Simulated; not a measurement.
# Neighbours in TiAl, shell by shell

TiAl in the cubic space group Pm3̄m; a = 3.156 Å. This is the relaxed structure, by PBEsol.

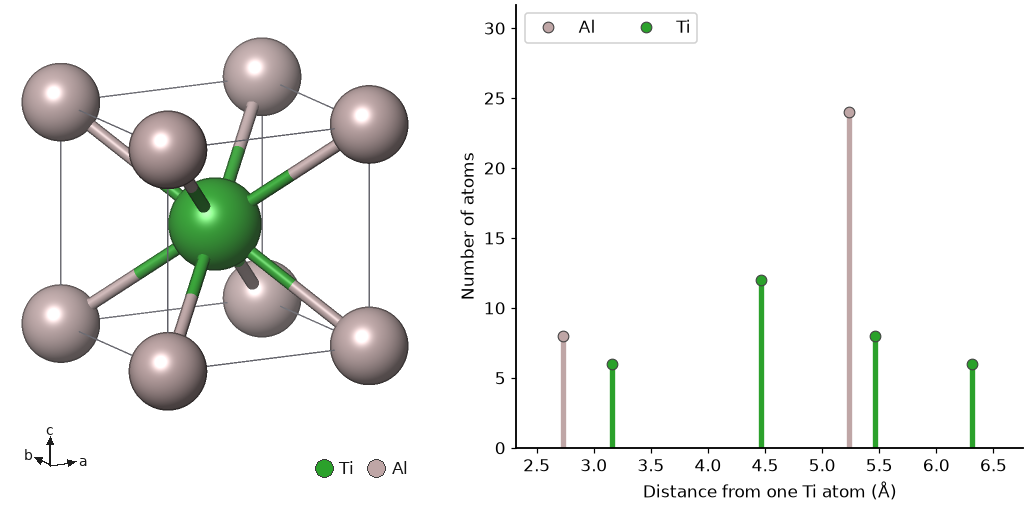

Counting outward from one Ti, the atoms come in shells: 8 Al at 2.73 Å, 6 Ti at 3.16 Å, 12 Ti at 4.46 Å and 24 Al at 5.23 Å. These are the distances at which a pair distribution function of the crystal peaks. The nearest other Ti atoms lie 3.16 Å away, 1.15 times as far as the first shell.

| distance (Å) | element | atoms |
| --- | --- | --- |
| 2.733 | Al | 8 |
| 3.156 | Ti | 6 |
| 4.463 | Ti | 12 |
| 5.233 | Al | 24 |
| 5.466 | Ti | 8 |
| 6.311 | Ti | 6 |

Run time: 4.3 s on 4 threads of Arm Neoverse V1, shared host (cell relaxation, PBEsol, TiAl, 2 atoms, k-mesh 16×16×16, cutoff 420 eV).
